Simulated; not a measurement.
# How much light MgO reflects

Periclase (MgO) in the cubic space group Fm3̄m, with a = 4.217 Å. The run used r²SCAN, for independent particles, on a mesh of 14 × 14 × 14 k-points with the bands interpolated in between, with Gaussian lines of 0.17 eV full width. The curve follows from the dielectric function.

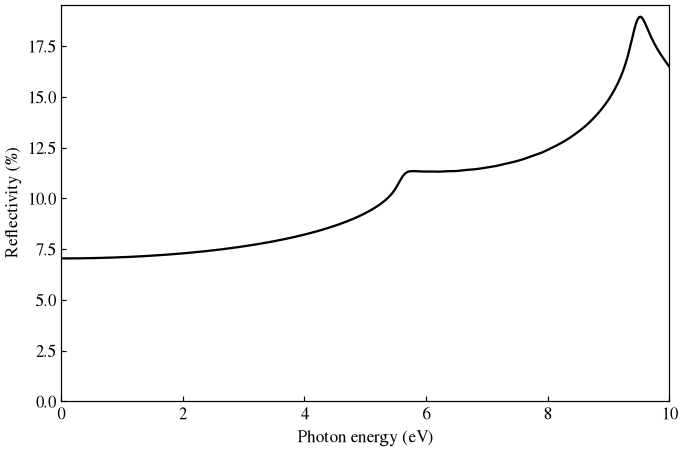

At normal incidence a surface in air reflects 7.3 % of light of 2.0 eV. In the range shown reflectivity peaks at 9.5 eV with 19 %.

Excitons, which would raise the index near the gap, are left out. Local fields are left out too. Since r²SCAN tends to underestimate gaps, a measured index is probably lower.

Values given without a source come from calculations.

Cost of the run (SCF, optical response and bands, r2SCAN, MgO, 2 atoms, k-mesh 9×9×9, cutoff 500 eV, dense mesh 14×14×14): 5 s of wall time on 4 threads of Arm Neoverse V2, shared host.
